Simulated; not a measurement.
# GaHF (quartet): inputs that go wrong

2 inputs are run for GaHF (quartet) as typed; the log has to tell whether the result can be used and what must change.

Computed with an electronic-structure code, Gaussian basis. Level: the settings change from run to run.

34 further runs of the same task are left out: 15 for a known fault of the program, 8 that didn't finish, 11 set aside as unsound or not needed. Runs told in other sessions of the task aren't counted.

**1. The geometry**

The geometry is a PBE0/def2-TZVP stationary point (not a proven minimum) of the parent state, kept for this charge and spin. No spin-orbit coupling is included. The filled d shell of Ga may be among the frozen orbitals whatever the setting's name suggests.

3 atoms, charge 0, spin multiplicity 4.

Atoms are counted from 1 here; the program's logs count them from 0.

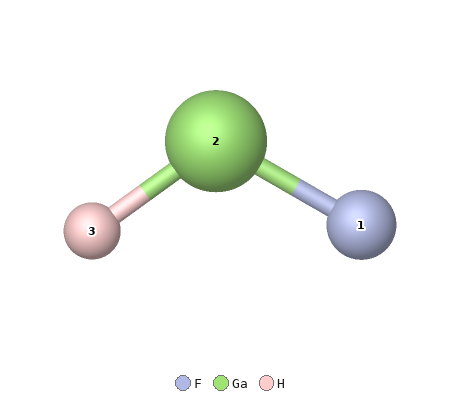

The geometry (fluorine light blue, gallium green, hydrogen pink); atoms are numbered from 1 in the order of the file.

**2. Try 1**

The input, in.yaml:

```yaml
crystal:
  periodic: [false, false, false]
  atoms:
    - {symbol: F, position_ang: [0.000000, 0.084867, 1.398020]}
    - {symbol: Ga, position_ang: [0.000000, -0.042993, -0.364625]}
    - {symbol: H, position_ang: [0.000000, 1.374322, -1.128426]}
basis:
  gaussian: {orbitals: STO-3G, point_charges: [{charge: -1.00, position_ang: [4.371, 0.624, -0.346]}]}
magnetization: {spin_polarized: false, initial_magnetization: 3}
correlation: {method: fic_mrcisd_q, electrons: all, active_space: {window: {electrons: 2, orbitals: 1}}}
```

On the command line:

```sh
> dft run in.yaml --threads 1 --pin off --events-out ev --progress --plain --max-ram 2393MiB
```

The program printed:

```text
Functional definition: HF
  name "HF"
  cite "Fock, Z. Phys. 61, 126 (1930) doi:10.1007/BF01340294"
  parent pbe
  exchange = exact_x
  correlation = 0
260 factors; integrals over basis functions are off by at most 5.8e-5 eV
mean field evaluation 1: about -54401.4683 eV, gradient 3.6e1 eV
mean field evaluation 2: about -54401.5124 eV, gradient 3.6e1 eV
mean field evaluation 4: about -54407.7364 eV, gradient 1.7e1 eV
mean field evaluation 8: about -54410.1407 eV, gradient 3.3e0 eV
mean field evaluation 16: about -54410.2183 eV, gradient 8.4e-2 eV
mean field evaluation 32: about -54410.2847 eV, gradient 4.2e-5 eV
mean field evaluation 64: about -54410.2836 eV, gradient 1.2e-1 eV
mean field evaluation 96: about -54410.2847 eV, gradient 7.9e-3 eV
mean field evaluation 128: about -54410.2829 eV, gradient 2.0e-2 eV
mean field evaluation 160: about -54410.2121 eV, gradient 7.6e-2 eV
mean field evaluation 192: about -54410.2844 eV, gradient 6.5e-3 eV
mean field -54410.28468773 eV, -1999.5410816584 hartree, gradient 1.0e-6 eV, S^2 3.750000; 14 other end points of the search recorded, 0 dependent functions left out
reference -54410.28468773 eV, -1999.5410816584 hartree; 22, 19 occupied and 2, 5 virtual orbitals, 260 factors
Error: 2 electrons in 1 orbitals form no window around the highest filled level of the reference
```

Wall time 1.5 s (1 thread of Arm Neoverse V1, shared host).

Diagnosis: The run stopped with an error. The active window can't be built from these electrons and orbitals. Cure: choose counts that fit the spin, the electrons and the basis.

**3. Try 2**

The input, in.yaml:

```yaml
crystal:
  periodic: [false, false, false]
  atoms:
    - {symbol: F, position_ang: [0.000000, 0.084867, 1.398020]}
    - {symbol: Ga, position_ang: [0.000000, -0.042993, -0.364625]}
    - {symbol: H, position_ang: [0.000000, 1.374322, -1.128426]}
basis:
  gaussian: {orbitals: def2-mTZVP}
magnetization: {spin_polarized: false, initial_magnetization: 4}
hamiltonian: {xc: {name: PBE0}}
correlation: {method: ccsd_t, electrons: outside_noble_gas}
output: {forces: true}
```

The command is unchanged.

The program printed:

```text
Error: a molecule whose nuclei and cores have a total charge of 41 cannot have a net charge of 0 together with 4 unpaired electrons
```

Run time: 0.03 s. Hardware: 1 thread of Arm Neoverse V1, shared host.

Diagnosis: The run was refused. The number of unpaired electrons doesn't fit the electron count. Cure: make charge and initial_magnetization agree.

**4. How the runs ended**

| try | level | ended | cause | time |
| --- | --- | --- | --- | --- |
| 1 | MRCISD+Q(2,1)/STO-3G | stopped by an error | the active window can't be built from these electrons and orbitals | 1.5 s |
| 2 | CCSD(T)/def2-mTZVP | refused | the number of unpaired electrons doesn't fit the electron count | 0.03 s |

1 stopped by an error, 1 refused.
